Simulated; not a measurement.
# Te2Mo (layers cut from the bulk crystal): the gap up the ladder of methods, part 2 of 2

Aim: the gap of Te2Mo (layers cut from the bulk crystal) at several levels of theory on one structure, with the time that each takes.

Density functionals, hybrids and G0W0, plane waves, PAW. Known limits of the many-body steps: finite bands, screening cutoff and k mesh; no spin-orbit coupling in G0W0.

So far. Step 4 (r2SCAN on the 6×6×1 mesh): Over mesh and listed points the gap is 0.727 eV, from k = Γ to k = (0.222, 0.222, 0.000). The least direct gap found is 1.125 eV, at k = (0.333, 0.333, 0.000). On the 6×6×1 mesh alone the same run gives 0.764 eV, so that mesh misses an edge of r2SCAN: 0.764 − 0.727 = +0.037 eV. r2SCAN against PBEsol: 0.727 − 0.551 = +0.176 eV.

In doubt: masses and optical values from hybrid runs of this build are listed as unsure, which bears on the screening that GW takes from such a start.

## (6) G0W0@PBEsol, 9×9×1 mesh, 1637 empty bands, screening to 100 eV

G0W0 replaces the xc potential by a self-energy built once from the orbitals of the start. Levels are corrected in the window of bands that the input names, at points of the mesh.

This step: G0W0 on PBEsol, plane waves, PAW.

The input, input.yaml:

```yaml
crystal:
  lattice:
    - [3.4364759577, 0.0, 0.0]
    - [-1.7182379789, 2.9760754789, 0.0]
    - [0.0, 0.0, 70.5]
  atoms:
    - { symbol: Te, position: [0.3333333333, 0.6666666667, 0.3323886752] }
    - { symbol: Mo, position: [0.6666666667, 0.3333333333, 0.3581347587] }
    - { symbol: Te, position: [0.3333333333, 0.6666666667, 0.3839389242] }
    - { symbol: Te, position: [0.6666666667, 0.3333333333, 0.4270085572] }
    - { symbol: Mo, position: [0.3333333333, 0.6666666667, 0.4527494713] }
    - { symbol: Te, position: [0.6666666667, 0.3333333333, 0.4784922028] }
    - { symbol: Te, position: [0.3333333333, 0.6666666667, 0.5215077972] }
    - { symbol: Mo, position: [0.6666666667, 0.3333333333, 0.5472505287] }
    - { symbol: Te, position: [0.3333333333, 0.6666666667, 0.5729914428] }
    - { symbol: Te, position: [0.6666666667, 0.3333333333, 0.6160610758] }
    - { symbol: Mo, position: [0.3333333333, 0.6666666667, 0.6418652413] }
    - { symbol: Te, position: [0.6666666667, 0.3333333333, 0.6676113248] }
  periodic: [true, true, false]
kpoints:
  mp_grid: { grid: [9, 9, 1] }
hamiltonian:
  xc: pbesol
scf:
  occupations: { method: fixed }
  convergence: { dr2_threshold: 1.0e-10 }
gw:
  n_empty_bands: 1637
  ecut_chi: 100.0
  qp_bands: [v2, c2]
  qp_kpoints: band_edges
  screening: { model: contour_deformation }
```

Command:

```console
$ dft run input.yaml --threads 32 --pin off --max-ram 129024MiB --backend cuda --events-out ev --progress --plain --runs-dir out --devices 1 --max-vram 157GiB  # rebuilt from the run's record
```

Numbers of over 12 decimals in the logs are rounded to 6 here.

Output:

```text
GPUs: using 1 of 1 available (devices: 1).
[...]
Crystal: 12 atoms, lattice volume = 721.018 Å³
Basis set: ecut = 420 eV, 13999 PW (Γ)
Bands: 111, of which v1, the nominal top of the filled ones, is band 92 counted from 1 (91 counted from 0)
Symmetry: 12 space group operations
[...]
k-points: 12 of 81
[...]
1    94     -2.2024   -13.0414    -4.0290   -17.4073  0.7301    -1.8618    -1.8654  root
[...]
11    91     -4.8905   -17.9169     0.1751   -17.8611  0.7154    -4.7715    -4.7712  root
    11    92     -4.7656   -18.2502     0.0801   -18.3290  0.7177    -4.6070    -4.6066  root
    11    93     -3.7700   -12.8602    -3.4823   -16.7018  0.7459    -3.4082    -3.4107  root
    11    94     -3.5542   -15.4254    -3.9721   -19.8766  0.7116    -3.0690    -3.0752  root
[key lines of the parts left out:]
SCF converged after 16 iterations
Free energy (F): -74805.148246 eV
Fermi energy:    -4.579151 eV
```

It took 4.5 min on 1 × NVIDIA GB200 with 32 threads of Arm Neoverse V2, shared host; peak memory 13 GiB.

Numbers from this step:

```yaml
bands_summed: 1729
plane_waves_in_the_screening_matrix: 1621
g0w0_gap_over_the_corrected_points: 0.9488 eV
k_of_the_valence_top: 0, 0, 0
k_of_the_conduction_bottom: 0.2222, 0.2222, 0
starting_gap_on_the_mesh: 0.5980 eV
z_at_the_valence_top: 0.7397
z_at_the_conduction_bottom: 0.7326
least_direct_g0w0_gap_over_the_corrected_points: 1.196 eV
```

Over 11 of 12 irreducible mesh points the G0W0 gap is 0.949 eV, from k = Γ to k = (0.222, 0.222, 0.000). The PBEsol gap of this run on the mesh is 0.598 eV. The two states that bound the G0W0 gap lie that far apart at the start, so the correction of the gap is 0.949 − 0.598 = +0.351 eV.

## (7) G0W0@HSE06, 9×9×1 mesh, 760 empty bands, screening to 60 eV

This step: G0W0 on HSE06, plane waves, PAW.

Edit input.yaml of step 6 so:

```diff
@@ -22,9 +22,8 @@
 hamiltonian:
-  xc: pbesol
+  xc: hse06
 scf:
   occupations: { method: fixed }
-  convergence: { dr2_threshold: 1.0e-10 }
 gw:
-  n_empty_bands: 1637
-  ecut_chi: 100.0
+  n_empty_bands: 760
+  ecut_chi: 60
   qp_bands: [v2, c2]
```

Output:

```text
GPUs: using 1 of 1 available (devices: 1).
[...]
Crystal: 12 atoms, lattice volume = 721.018 Å³
Basis set: ecut = 420 eV, 13999 PW (Γ)
Bands: 111, of which v1, the nominal top of the filled ones, is band 92 counted from 1 (91 counted from 0)
Symmetry: 12 space group operations
[...]
k-points: 12 of 81
[...]
1    92     -4.8866   -16.9988     0.9645   -16.2964  0.7869    -4.6253    -4.6245  root
     1    93     -1.8904   -12.8047    -3.6521   -16.7693  0.7549    -1.5752    -1.5779  root
     1    94     -1.8777   -12.8586    -3.6259   -16.8318  0.7611    -1.5276    -1.5304  root
[...]
11    91     -5.1285   -17.8994     0.4385   -17.8433  0.7484    -4.7479    -4.7461  root
    11    92     -4.9970   -18.1944     0.3715   -18.2455  0.7509    -4.5762    -4.5743  root
    11    93     -3.5903   -12.4765    -3.2372   -16.0638  0.7748    -3.2385    -3.2402  root
    11    94     -3.3372   -15.2257    -3.5899   -19.2796  0.7459    -2.8694    -2.8732  root
```

Wall time 4 min (1 × NVIDIA GB200 with 32 threads); peak memory 9.3 GiB.

This step gave:

```yaml
bands_summed: 852
plane_waves_in_the_screening_matrix: 749
g0w0_gap_over_the_corrected_points: 0.9809 eV
k_of_the_valence_top: 0, 0, 0
k_of_the_conduction_bottom: 0.2222, 0.2222, 0
starting_gap_on_the_mesh: 0.9762 eV
z_at_the_valence_top: 0.7639
z_at_the_conduction_bottom: 0.7640
least_direct_g0w0_gap_over_the_corrected_points: 1.334 eV
```

Over 9 of 12 irreducible mesh points the G0W0 gap is 0.981 eV, from k = Γ to k = (0.222, 0.222, 0.000). The HSE06 gap of this run on the mesh is 0.976 eV. The two states that bound the G0W0 gap lie that far apart at the start, so the correction of the gap is 0.981 − 0.976 = +0.005 eV. G0W0@HSE06 against G0W0@PBEsol with 1729 bands: 0.981 − 0.949 = +0.032 eV. The runs also differ in empty bands (1637 and 760) and screening cutoff (eV) (100.0 and 60), so how much of this comes from the start alone is not known.

## (8) Gap and time by level

Each gap is the least one over the points named; times are wall times on shared hosts, not benchmarks. A G0W0 time includes the run's own self-consistent start. Runs with listed points see these and the mesh alone, so an edge that moves elsewhere is missed. Rows marked * are further runs, not shown as steps, whose inputs differ from the G0W0 step on the same start in the columns given; solver thresholds can differ too.

```csv
level,mesh,"files, cutoff","bands summed, screening",points,gap (eV),valence top,conduction bottom,least direct gap (eV),time
PBEsol,6×6×1,"soft_2 PAW, 420 eV",-,mesh and path,0.551,"(0.083, 0.000, 0.000)","(0.222, 0.222, 0.000)",0.994,2 s
PBEsol+SOC,6×6×1,"soft_2 PAW, 420 eV",-,mesh and listed points,0.590,Γ,"(0.222, 0.222, 0.000)",0.949,3.2 s
r2SCAN,6×6×1,"soft_2 PAW, 500 eV",-,mesh and listed points,0.727,Γ,"(0.222, 0.222, 0.000)",1.125,2.4 s
HSE06,6×6×1,"soft_2 PAW, 420 eV",-,mesh and listed points,0.975,Γ,"(0.222, 0.222, 0.000)",1.407,22 s
G0W0@PBEsol*,9×9×1,"soft_2 PAW, 420 eV","759, 55 eV",11 of 12 irreducible mesh points,0.874,Γ,"(0.222, 0.222, 0.000)",1.146,77 s
G0W0@PBEsol,9×9×1,"soft_2 PAW, 420 eV","1729, 100 eV",11 of 12 irreducible mesh points,0.949,Γ,"(0.222, 0.222, 0.000)",1.196,4.5 min
G0W0@HSE06,9×9×1,"soft_2 PAW, 420 eV","852, 60 eV",9 of 12 irreducible mesh points,0.981,Γ,"(0.222, 0.222, 0.000)",1.334,4 min
```

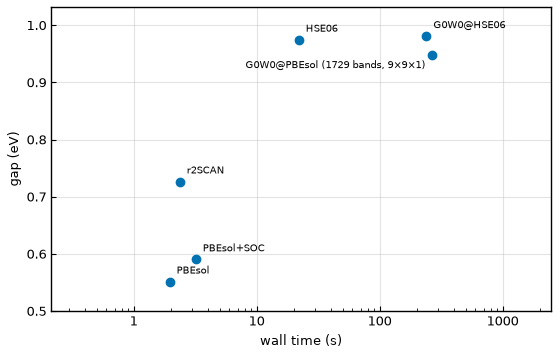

Gap against wall time for the runs shown as steps.

## (9) Results

| Item | Value |
| --- | --- |
| PBEsol, over mesh and path | 0.551 eV |
| PBEsol+SOC, over mesh and listed points | 0.590 eV |
| r2SCAN, over mesh and listed points | 0.727 eV |
| HSE06, over mesh and listed points | 0.975 eV |
| G0W0@PBEsol (1729 bands, 9×9×1), over 11 of 12 irreducible mesh points | 0.949 eV |
| G0W0@HSE06, over 9 of 12 irreducible mesh points | 0.981 eV |
| known limits | finite bands, screening cutoff and k mesh; no spin-orbit coupling in G0W0 |

What this shows: The rows run from 0.551 eV (PBEsol) to 0.981 eV (G0W0@HSE06). They differ in mesh, plane-wave cutoff, bands and screening cutoff of G0W0 and the points over which the gap was sought as well as in level, so only pairs that share these are like for like. G0W0@PBEsol (1729 bands, 9×9×1) moves the gap of its own start on the mesh by 0.949 − 0.598 = +0.351 eV, between the same two levels. Over mesh and path, PBEsol puts the valence top at k = (0.083, 0.000, 0.000), where no G0W0 correction was computed. The G0W0 gap over the whole zone is therefore not known from this run; at its settings it can only be equal to or under the 0.949 eV found, and no correction is carried over from another point. For the start itself the gap is 0.551 eV over mesh and path and 0.598 eV on the mesh of the G0W0 run, in runs that differ in mesh (6×6×1 and 9×9×1). G0W0@HSE06 moves the gap of its own start on the mesh by 0.981 − 0.976 = +0.005 eV, between the same two levels. Both edges that HSE06 shows over mesh and listed points lie at k points of the 9×9×1 mesh. Levels at other points were not corrected, so a lower G0W0 gap elsewhere in the zone is not ruled out. What spin-orbit coupling does to the G0W0 levels was not computed, so no sum with the G0W0 gap is formed. For G0W0@PBEsol: from 759 bands and 55 eV to 1729 bands and 100 eV the gap moves by 0.949 − 0.874 = +0.075 eV; bands and screening cutoff rise together, so their parts are not told apart. Two runs can't test a law of convergence, so the limit is not known. The other G0W0 rows are shown at one basis each (852 bands), so their distance from the limit is not known here. For the further run with 759 bands on the 9×9×1 mesh, the program warns: eigensolver not converged. The G0W0 runs are scalar-relativistic. No pair of G0W0 runs that differ in the mesh alone is shown (9×9×1 is a supercell whose nearest images lie 31 Å apart), so the error from the mesh is not known here. G0W0 is shown with one set of atomic data (soft_2 PAW), so the error from the files is not known here.

[Paths, hosts, dates, memory and timing lines, banners, echoed tables and standing remarks are left out of the program output.]

[Logs are printed without paths, hosts, clocks, repeated set-up lines and the standing remarks that a program may print on its own settings, such as how far it seeks lower states.]

[Runs of the session that timed out or met a known fault of the program may be left out.]

[Cells called generated may have been cut or substituted from an entry of the Crystallography Open Database or the Materials Project.]

[Hosts, paths, dates, database ids (printed as entryN), source tags and the programs' standing remarks are cut or masked in the printed files.]
